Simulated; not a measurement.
Run report: CH$_{4}$AlNSi, geometry relaxation

The run: geometry relaxation of CH$_{4}$AlNSi. Method and program: RKS PBE0-D4/def2-TZVP.

Figures and captions count atoms from 1; the log counts them from 0 in places.

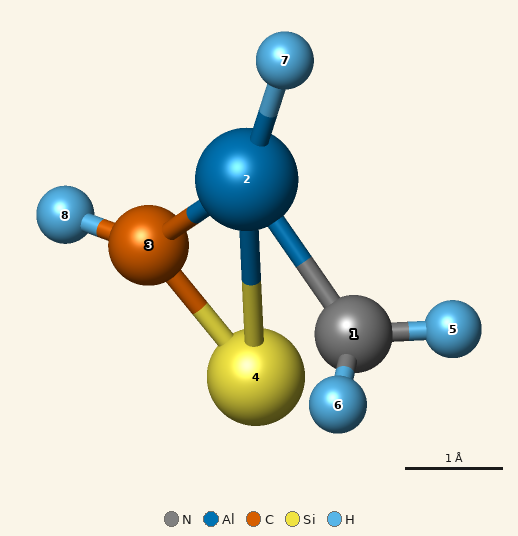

The structure as given in the input (ball-and-stick view, seen at a tilt; atoms are numbered from 1 in the order of the input). Sticks mark near contacts.

### Input
```yaml
crystal:
  periodic: [false, false, false]
  atoms:
    - {symbol: N, position_ang: [-0.803841, 0.971670, -0.299257]}
    - {symbol: Al, position_ang: [0.991551, 0.432529, -0.823150]}
    - {symbol: C, position_ang: [0.791498, -1.141350, 0.160775]}
    - {symbol: Si, position_ang: [-0.725640, -0.641423, 0.978803]}
    - {symbol: H, position_ang: [-0.986017, 1.873540, 0.165882]}
    - {symbol: H, position_ang: [-1.569698, 0.857391, -0.978855]}
    - {symbol: H, position_ang: [1.935818, 1.445725, -1.629633]}
    - {symbol: H, position_ang: [1.393332, -2.032141, 0.400477]}
basis:
  gaussian: {orbitals: def2-TZVP}
hamiltonian: {xc: pbe0, dispersion: d4}
relax: {f_tol: 0.005, max_steps: 200}
```

Run on 2 threads of Arm Neoverse V2, 95 GiB of memory available, shared host.

Launch command:
```bash
dft run in.yaml --threads 2 --pin off --events-out ev --progress --plain --max-ram 4352MiB
```

### Log
```
Functional definition: PBE0
  name "PBE0"
  cite "Adamo & Barone, J. Chem. Phys. 110, 6158 (1999) doi:10.1063/1.478522"
  cite "Perdew, Burke & Ernzerhof, Phys. Rev. Lett. 77, 3865 (1996) doi:10.1103/PhysRevLett.77.3865"
  parent pbe
  parameter a = 0.25
  parameter kappa = 0.804
  parameter beta = 0.06672455060314922
  exchange = (1 - a)*pbe_x(kappa = kappa, mu = beta*pi^2/3) + a*exact_x
  correlation = pbe_c(beta = beta)
1058 factors; their error is unknown
mean field evaluation 1: about -17042.2571 eV, gradient 8.3e1 eV
mean field evaluation 2: about -17005.9658 eV, gradient 1.3e2 eV
mean field evaluation 4: about -17057.5207 eV, gradient 1.5e1 eV
mean field evaluation 8: about -17058.0694 eV, gradient 2.2e-1 eV
mean field evaluation 16: about -17058.1133 eV, gradient 1.9e-4 eV
mean field -17058.11331469 eV, -626.8741019105 hartree, gradient 2.9e-5 eV, S^2 0.000000; 0 other end points of the search recorded, 0 dependent functions left out
the calculation of the forces begins
reference -17058.11334700 eV, -626.8741030978 hartree; 22, 22 occupied and 138, 138 virtual orbitals, 1058 factors
relax step   1: F+E_penalty+E_count = -17058.28259699 eV  Δ(F+E_penalty+E_count) = +0.000e0 eV  max|allowed force component| = 5.904e-1 eV/Å  Δτ_max = 0.0000 Å  (29 SCF iters, accepted)
these checks for a lower state are left out or cut short: starts, cluster_reference, orbital_swaps, neighbouring_geometries, increment
1058 factors; their error is unknown
mean field -17058.15392244 eV, -626.8755942177 hartree, gradient 1.2e-5 eV, S^2 0.000000; 0 other end points of the search recorded, 0 dependent functions left out
[... from here on the field's lines of each further geometry are left out, up to the last ...]
relax step   2: F+E_penalty+E_count = -17058.32363106 eV  Δ(F+E_penalty+E_count) = -4.103e-2 eV  max|allowed force component| = 2.813e-1 eV/Å  Δτ_max = 0.0265 Å  (33 SCF iters, accepted)
relax step   3: F+E_penalty+E_count = -17058.33004494 eV  Δ(F+E_penalty+E_count) = -6.414e-3 eV  max|allowed force component| = 8.776e-2 eV/Å  Δτ_max = 0.0320 Å  (32 SCF iters, accepted)
relax step   4: F+E_penalty+E_count = -17058.33166610 eV  Δ(F+E_penalty+E_count) = -1.621e-3 eV  max|allowed force component| = 1.101e-1 eV/Å  Δτ_max = 0.0397 Å  (32 SCF iters, accepted)
relax step   5: F+E_penalty+E_count = -17058.33228030 eV  Δ(F+E_penalty+E_count) = -6.142e-4 eV  max|allowed force component| = 9.148e-2 eV/Å  Δτ_max = 0.0229 Å  (31 SCF iters, accepted)
relax step   6: F+E_penalty+E_count = -17058.33292253 eV  Δ(F+E_penalty+E_count) = -6.422e-4 eV  max|allowed force component| = 3.268e-2 eV/Å  Δτ_max = 0.0064 Å  (34 SCF iters, accepted)
relax step   7: F+E_penalty+E_count = -17058.33340382 eV  Δ(F+E_penalty+E_count) = -4.813e-4 eV  max|allowed force component| = 1.528e-2 eV/Å  Δτ_max = 0.0335 Å  (32 SCF iters, accepted)
relax step   8: F+E_penalty+E_count = -17058.33358084 eV  Δ(F+E_penalty+E_count) = -1.770e-4 eV  max|allowed force component| = 3.900e-2 eV/Å  Δτ_max = 0.0362 Å  (32 SCF iters, accepted)
relax step   9: F+E_penalty+E_count = -17058.33363894 eV  Δ(F+E_penalty+E_count) = -5.810e-5 eV  max|allowed force component| = 3.134e-2 eV/Å  Δτ_max = 0.0106 Å  (33 SCF iters, accepted)
relax step  10: F+E_penalty+E_count = -17058.33370885 eV  Δ(F+E_penalty+E_count) = -6.991e-5 eV  max|allowed force component| = 1.088e-2 eV/Å  Δτ_max = 0.0219 Å  (32 SCF iters, accepted)
relax step  11: F+E_penalty+E_count = -17058.33373493 eV  Δ(F+E_penalty+E_count) = -2.608e-5 eV  max|allowed force component| = 7.503e-3 eV/Å  Δτ_max = 0.0187 Å  (32 SCF iters, accepted)
relax step  12: F+E_penalty+E_count = -17058.33370805 eV  Δ(F+E_penalty+E_count) = +2.688e-5 eV  max|allowed force component| = 2.534e-2 eV/Å  Δτ_max = 0.0322 Å  (32 SCF iters, rejected (line search))
relax step  13: F+E_penalty+E_count = -17058.33374725 eV  Δ(F+E_penalty+E_count) = -1.231e-5 eV  max|allowed force component| = 8.110e-3 eV/Å  Δτ_max = 0.0157 Å  (33 SCF iters, accepted)
relax step  14: F+E_penalty+E_count = -17058.33375157 eV  Δ(F+E_penalty+E_count) = -4.324e-6 eV  max|allowed force component| = 6.855e-3 eV/Å  Δτ_max = 0.0105 Å  (33 SCF iters, accepted)
relax step  15: F+E_penalty+E_count = -17058.33375453 eV  Δ(F+E_penalty+E_count) = -2.955e-6 eV  max|allowed force component| = 5.644e-3 eV/Å  Δτ_max = 0.0088 Å  (33 SCF iters, accepted)
relax step  16: F+E_penalty+E_count = -17058.33375658 eV  Δ(F+E_penalty+E_count) = -2.052e-6 eV  max|allowed force component| = 4.267e-3 eV/Å  Δτ_max = 0.0073 Å  (34 SCF iters, accepted)
relax step  17: F+E_penalty+E_count = -17058.33375770 eV  Δ(F+E_penalty+E_count) = -1.127e-6 eV  max|allowed force component| = 2.346e-3 eV/Å  Δτ_max = 0.0086 Å  (33 SCF iters, accepted)
the calculation of the forces begins
reference -17058.16389883 eV, -626.8759608434 hartree; 22, 22 occupied and 138, 138 virtual orbitals, 1058 factors
relax step  18: F+E_penalty+E_count = -17058.33375798 eV  Δ(F+E_penalty+E_count) = -2.741e-7 eV  max|allowed force component| = 2.488e-3 eV/Å  Δτ_max = 0.0059 Å  (34 SCF iters, accepted)
```

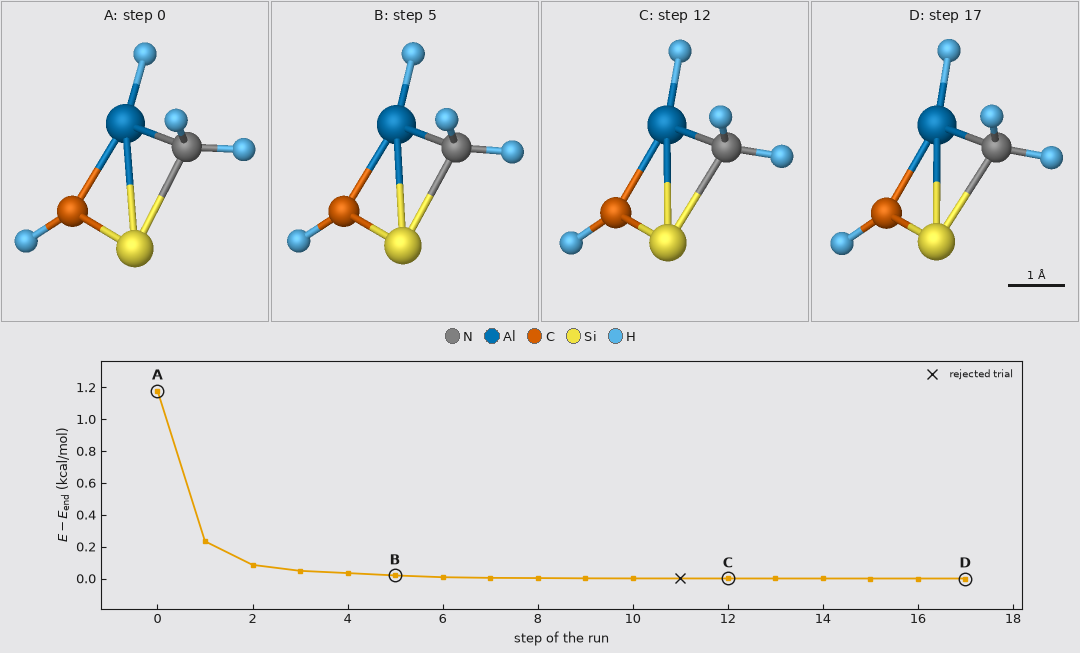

Frames of the relaxation (ball-and-stick view, seen at a tilt) above the curves, on which the letters mark them (the first geometry is step 0 here and step 1 in the log).

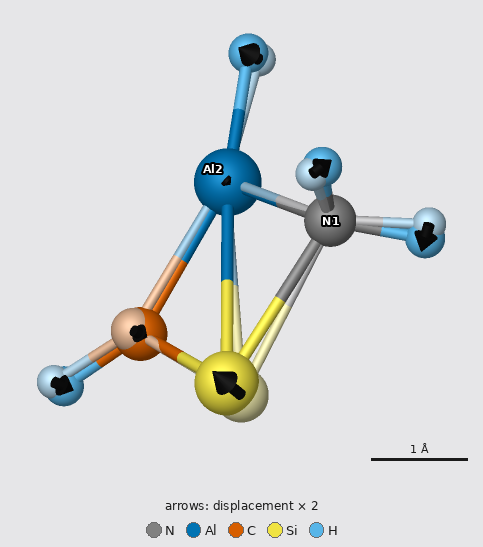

Start (faint) and end (solid) with the displacements as black arrows, magnified 2 times (ball-and-stick view, seen at a tilt). The two geometries are laid on each other by the best rigid fit. Over 17 geometry steps the energy falls by 1.18 kcal/mol. Largest force component: 0.59 eV/Å at the start, 0.0025 eV/Å at the end. The line search rejected the trial step at point 11 (counted from 0) and went back. The atom that moves furthest after the best rigid fit is Si4 (0.24 Å). By element the largest moves are Si 0.24 Å, H 0.17 Å, C 0.10 Å, Al 0.04 Å, N 0.02 Å. Among the contacts that change: Al2–Si4 2.711 → 2.669 Å, N1–Si4 2.060 → 2.019 Å, N1–Al2 1.946 → 1.915 Å, C3–Si4 1.795 → 1.767 Å. Among the angles that change: Si4–Al2–H7 163.4° → 169.8°, Si4–N1–H5 114.3° → 112.2°. (Atoms are counted from 1 in the order of the input.)

```
1058 factors; their error is unknown
mean field -17058.16386670 eV, -626.8759596625 hartree, gradient 3.9e-5 eV, S^2 0.000000; 1 other end points of the search recorded, 0 dependent functions left out
the calculation of the forces begins
reference -17058.16389883 eV, -626.8759608434 hartree; 22, 22 occupied and 138, 138 virtual orbitals, 1058 factors
Total energy: -17058.33379011 eV, -626.8822042327 hartree
Atom 0 at    -0.791716     0.964680    -0.291345 Å, force    -0.001966     0.000387     0.000575 eV/Å
Atom 1 at     0.984932     0.447741    -0.786649 Å, force     0.002488    -0.001194    -0.000273 eV/Å
Atom 2 at     0.829758    -1.082518     0.231586 Å, force    -0.001273     0.002258     0.000805 eV/Å
Atom 3 at    -0.816433    -0.747033     0.778363 Å, force     0.000902    -0.000182    -0.000024 eV/Å
Atom 4 at    -0.937019     1.782863     0.290888 Å, force    -0.000087    -0.000126    -0.000013 eV/Å
Atom 5 at    -1.525547     0.990085    -0.991596 Å, force    -0.000303     0.000207    -0.000462 eV/Å
Atom 6 at     1.857331     1.357378    -1.750174 Å, force    -0.000197    -0.000147     0.000104 eV/Å
Atom 7 at     1.425698    -1.947255     0.493969 Å, force     0.000436    -0.001203    -0.000713 eV/Å
Dipole moment:    -0.153604     0.589165    -0.293688 e Å
```

### Trajectory as extended XYZ (Å, eV, eV/Å), 18 frames, from step=1 to step=18
```
8
Properties=species:S:1:pos:R:3:forces:R:3 step=1 energy=-17058.28260
N    -0.8038    0.9717   -0.2993   -0.2753   0.1936  -0.0537
Al    0.9916    0.4325   -0.8232   -0.3569  -0.0590   0.2998
C     0.7915   -1.1414    0.1608   -0.1675   0.0022   0.2091
Si   -0.7256   -0.6414    0.9788    0.5904   0.0885  -0.5687
H    -0.9860    1.8735    0.1659    0.1638  -0.5897  -0.2781
H    -1.5697    0.8574   -0.9789    0.5116   0.0292   0.4248
H     1.9358    1.4457   -1.6296   -0.1289  -0.1682   0.0899
H     1.3933   -2.0321    0.4005   -0.3372   0.5034  -0.1231
8
Properties=species:S:1:pos:R:3:forces:R:3 step=2 energy=-17058.32363
N    -0.7986    0.9684   -0.2970   -0.0094  -0.0119  -0.0021
Al    0.9837    0.4371   -0.8121   -0.2313  -0.0765   0.1713
C     0.7864   -1.1340    0.1543   -0.1118   0.1052   0.1106
Si   -0.7225   -0.6385    0.9572    0.2788   0.0597  -0.2813
H    -0.9771    1.8566    0.1695    0.0585  -0.1703  -0.0602
H    -1.5525    0.8563   -0.9724    0.1439  -0.0054   0.1071
H     1.9205    1.4264   -1.6268   -0.0164  -0.0261   0.0030
H     1.3871   -2.0065    0.4024   -0.1122   0.1252  -0.0484
8
Properties=species:S:1:pos:R:3:forces:R:3 step=3 energy=-17058.33004
N    -0.7929    0.9634   -0.2962    0.0580  -0.0050   0.0561
Al    0.9799    0.4440   -0.7989   -0.0138  -0.0107  -0.0055
C     0.7966   -1.1121    0.1754   -0.0088  -0.0878  -0.0871
Si   -0.7201   -0.6317    0.9414   -0.0388   0.0060  -0.0137
H    -0.9745    1.8428    0.1740   -0.0139   0.0458   0.0192
H    -1.5380    0.8486   -0.9734   -0.0232  -0.0101  -0.0242
H     1.9091    1.4190   -1.6337    0.0068   0.0118  -0.0126
H     1.3669   -2.0081    0.3864    0.0336   0.0500   0.0678
8
Properties=species:S:1:pos:R:3:forces:R:3 step=4 energy=-17058.33167
N    -0.7917    0.9648   -0.2946   -0.0018  -0.0355  -0.0151
Al    0.9732    0.4372   -0.8066    0.0511   0.0214  -0.0076
C     0.7865   -1.1240    0.1572    0.1101  -0.0468   0.0349
Si   -0.7278   -0.6406    0.9232   -0.0634  -0.0017   0.0559
H    -0.9653    1.8400    0.1866   -0.0068   0.0267   0.0191
H    -1.5389    0.8627   -0.9714   -0.0411   0.0163  -0.0305
H     1.9054    1.4154   -1.6355    0.0020   0.0038  -0.0162
H     1.3855   -1.9896    0.4161   -0.0499   0.0157  -0.0405
8
Properties=species:S:1:pos:R:3:forces:R:3 step=5 energy=-17058.33228
N    -0.7940    0.9619   -0.2898    0.0487   0.0157  -0.0499
Al    0.9755    0.4381   -0.8019    0.0145   0.0020   0.0128
C     0.7927   -1.1198    0.1692    0.0915  -0.0204   0.0010
Si   -0.7403   -0.6538    0.9094   -0.0614  -0.0158   0.0606
H    -0.9611    1.8367    0.1952   -0.0083   0.0033   0.0340
H    -1.5332    0.8797   -0.9781   -0.0531  -0.0064  -0.0221
H     1.8958    1.4101   -1.6500    0.0104   0.0112  -0.0187
H     1.3915   -1.9870    0.4212   -0.0422   0.0104  -0.0177
8
Properties=species:S:1:pos:R:3:forces:R:3 step=6 energy=-17058.33292
N    -0.7933    0.9623   -0.2913    0.0186   0.0183  -0.0316
Al    0.9787    0.4400   -0.8007   -0.0096  -0.0032   0.0170
C     0.7957   -1.1166    0.1739    0.0327  -0.0077  -0.0094
Si   -0.7423   -0.6547    0.9107   -0.0108  -0.0086   0.0099
H    -0.9634    1.8352    0.1973   -0.0028  -0.0068   0.0126
H    -1.5345    0.8791   -0.9787   -0.0121  -0.0018   0.0049
H     1.8978    1.4103   -1.6541    0.0018   0.0012  -0.0073
H     1.3882   -1.9897    0.4179   -0.0176   0.0086   0.0041
8
Properties=species:S:1:pos:R:3:forces:R:3 step=7 energy=-17058.33340
N    -0.7926    0.9636   -0.2932   -0.0026   0.0105  -0.0038
Al    0.9796    0.4429   -0.7976    0.0152  -0.0153   0.0022
C     0.8043   -1.1103    0.1841    0.0013   0.0149  -0.0103
Si   -0.7568   -0.6723    0.8863   -0.0065  -0.0100   0.0073
H    -0.9587    1.8251    0.2168   -0.0025  -0.0054  -0.0031
H    -1.5355    0.8994   -0.9812    0.0008   0.0054   0.0042
H     1.8924    1.4007   -1.6735   -0.0068  -0.0027   0.0021
H     1.3942   -1.9831    0.4334    0.0011   0.0026   0.0014
8
Properties=species:S:1:pos:R:3:forces:R:3 step=8 energy=-17058.33358
N    -0.7923    0.9635   -0.2928   -0.0185   0.0207  -0.0005
Al    0.9813    0.4441   -0.7943    0.0121  -0.0106  -0.0030
C     0.8121   -1.1039    0.1957   -0.0390   0.0233   0.0065
Si   -0.7736   -0.6922    0.8611    0.0293  -0.0081  -0.0153
H    -0.9524    1.8155    0.2355   -0.0010  -0.0183  -0.0122
H    -1.5333    0.9228   -0.9854    0.0141   0.0038   0.0163
H     1.8830    1.3913   -1.6937   -0.0069  -0.0052   0.0059
H     1.4021   -1.9751    0.4490    0.0098  -0.0056   0.0022
8
Properties=species:S:1:pos:R:3:forces:R:3 step=9 energy=-17058.33364
N    -0.7923    0.9638   -0.2926   -0.0135   0.0145  -0.0014
Al    0.9818    0.4440   -0.7937    0.0065  -0.0037  -0.0024
C     0.8141   -1.1020    0.1989   -0.0313   0.0149   0.0085
Si   -0.7779   -0.6978    0.8531    0.0223  -0.0048  -0.0116
H    -0.9509    1.8127    0.2408    0.0005  -0.0160  -0.0095
H    -1.5326    0.9296   -0.9861    0.0116   0.0023   0.0131
H     1.8802    1.3881   -1.6990   -0.0036  -0.0034   0.0031
H     1.4047   -1.9725    0.4537    0.0075  -0.0039   0.0001
8
Properties=species:S:1:pos:R:3:forces:R:3 step=10 energy=-17058.33371
N    -0.7921    0.9641   -0.2923   -0.0066   0.0064   0.0011
Al    0.9827    0.4447   -0.7920    0.0013   0.0045  -0.0040
C     0.8178   -1.0972    0.2062   -0.0109  -0.0085   0.0095
Si   -0.7869   -0.7092    0.8367    0.0076   0.0002  -0.0056
H    -0.9482    1.8061    0.2522    0.0014  -0.0065  -0.0040
H    -1.5309    0.9433   -0.9876    0.0043   0.0005   0.0045
H     1.8751    1.3809   -1.7106    0.0002   0.0004  -0.0004
H     1.4095   -1.9668    0.4625    0.0026   0.0029  -0.0011
8
Properties=species:S:1:pos:R:3:forces:R:3 step=11 energy=-17058.33374
N    -0.7920    0.9644   -0.2921   -0.0021  -0.0026  -0.0016
Al    0.9833    0.4451   -0.7911   -0.0018   0.0050  -0.0002
C     0.8206   -1.0942    0.2120   -0.0050  -0.0021   0.0075
Si   -0.7945   -0.7187    0.8226    0.0052   0.0019  -0.0035
H    -0.9455    1.8007    0.2618    0.0021  -0.0022  -0.0006
H    -1.5298    0.9551   -0.9886    0.0021   0.0002   0.0014
H     1.8709    1.3754   -1.7203   -0.0003  -0.0010   0.0001
H     1.4141   -1.9618    0.4707   -0.0002   0.0007  -0.0031
8
Properties=species:S:1:pos:R:3:forces:R:3 step=12 energy=-17058.33371 accepted=F
N    -0.7921    0.9648   -0.2917   -0.0013  -0.0005   0.0026
Al    0.9849    0.4467   -0.7877   -0.0085   0.0035   0.0005
C     0.8271   -1.0869    0.2254   -0.0253   0.0026  -0.0041
Si   -0.8078   -0.7353    0.7984    0.0226   0.0016  -0.0145
H    -0.9414    1.7912    0.2781    0.0021  -0.0060  -0.0044
H    -1.5273    0.9753   -0.9913    0.0100  -0.0023   0.0092
H     1.8629    1.3652   -1.7381   -0.0015  -0.0035   0.0031
H     1.4207   -1.9551    0.4819    0.0019   0.0046   0.0076
8
Properties=species:S:1:pos:R:3:forces:R:3 step=13 energy=-17058.33375
N    -0.7921    0.9645   -0.2918   -0.0015  -0.0013  -0.0009
Al    0.9838    0.4460   -0.7895   -0.0027   0.0016   0.0001
C     0.8232   -1.0909    0.2177   -0.0066   0.0002   0.0048
Si   -0.8011   -0.7268    0.8107    0.0081   0.0016  -0.0052
H    -0.9432    1.7960    0.2699    0.0009  -0.0026  -0.0014
H    -1.5286    0.9648   -0.9897    0.0028   0.0003   0.0028
H     1.8673    1.3702   -1.7288   -0.0005  -0.0003   0.0005
H     1.4176   -1.9579    0.4766   -0.0006   0.0006  -0.0008
8
Properties=species:S:1:pos:R:3:forces:R:3 step=14 energy=-17058.33375
N    -0.7920    0.9646   -0.2917   -0.0019  -0.0012  -0.0004
Al    0.9840    0.4462   -0.7890   -0.0015   0.0022   0.0017
C     0.8250   -1.0887    0.2216   -0.0056  -0.0003   0.0015
Si   -0.8052   -0.7321    0.8026    0.0069   0.0018  -0.0043
H    -0.9415    1.7928    0.2752    0.0008  -0.0029  -0.0018
H    -1.5279    0.9714   -0.9904    0.0027   0.0002   0.0032
H     1.8647    1.3671   -1.7341   -0.0003  -0.0008  -0.0002
H     1.4199   -1.9553    0.4808   -0.0010   0.0010   0.0003
8
Properties=species:S:1:pos:R:3:forces:R:3 step=15 energy=-17058.33375
N    -0.7919    0.9647   -0.2916   -0.0023   0.0000   0.0012
Al    0.9844    0.4468   -0.7880   -0.0013   0.0008  -0.0007
C     0.8264   -1.0869    0.2246   -0.0038  -0.0004   0.0017
Si   -0.8085   -0.7365    0.7958    0.0056   0.0016  -0.0041
H    -0.9403    1.7900    0.2797    0.0004  -0.0029  -0.0021
H    -1.5271    0.9768   -0.9909    0.0027   0.0001   0.0029
H     1.8625    1.3641   -1.7389    0.0000  -0.0003   0.0005
H     1.4217   -1.9530    0.4844   -0.0012   0.0011   0.0006
8
Properties=species:S:1:pos:R:3:forces:R:3 step=16 energy=-17058.33376
N    -0.7919    0.9647   -0.2915   -0.0025   0.0001   0.0012
Al    0.9845    0.4471   -0.7875    0.0003   0.0005  -0.0006
C     0.8275   -1.0855    0.2269   -0.0028   0.0002   0.0013
Si   -0.8112   -0.7401    0.7900    0.0043   0.0012  -0.0029
H    -0.9392    1.7877    0.2835    0.0003  -0.0023  -0.0017
H    -1.5267    0.9813   -0.9912    0.0019   0.0001   0.0020
H     1.8609    1.3618   -1.7427   -0.0004  -0.0004   0.0004
H     1.4231   -1.9511    0.4875   -0.0011   0.0005   0.0002
8
Properties=species:S:1:pos:R:3:forces:R:3 step=17 energy=-17058.33376
N    -0.7918    0.9647   -0.2915   -0.0019   0.0010   0.0021
Al    0.9848    0.4476   -0.7869    0.0019  -0.0007  -0.0010
C     0.8290   -1.0835    0.2300   -0.0023   0.0002  -0.0007
Si   -0.8143   -0.7442    0.7831    0.0018   0.0002  -0.0014
H    -0.9380    1.7848    0.2879    0.0000  -0.0008  -0.0009
H    -1.5260    0.9865   -0.9915    0.0006  -0.0001   0.0005
H     1.8588    1.3591   -1.7472   -0.0004  -0.0002   0.0004
H     1.4246   -1.9489    0.4910    0.0003   0.0004   0.0010
8
Properties=species:S:1:pos:R:3:forces:R:3 step=18 energy=-17058.33376
N    -0.7917    0.9647   -0.2913   -0.0020   0.0004   0.0006
Al    0.9849    0.4477   -0.7866    0.0025  -0.0012  -0.0003
C     0.8298   -1.0825    0.2316   -0.0013   0.0023   0.0008
Si   -0.8164   -0.7470    0.7784    0.0009  -0.0002   0.0000
H    -0.9370    1.7829    0.2909   -0.0001  -0.0001   0.0000
H    -1.5255    0.9901   -0.9916   -0.0003   0.0002  -0.0005
H     1.8573    1.3574   -1.7502   -0.0002  -0.0001   0.0001
H     1.4257   -1.9473    0.4940    0.0004  -0.0012  -0.0007
```

### Summary

| quantity | value |
| --- | --- |
| outcome | converged |
| total energy | −17058.3338 eV |
| mean-field energy | −17058.1639 eV |
| dispersion energy | −0.1699 eV |
| SCF solution under orbital rotations | stable |
| largest force (length of the vector) at the end | 0.003 eV/Å |
| dipole moment | 3.25 D |
| wall time | 71 s (CPU time 2.3 min) |
| peak memory | 0.34 GiB |
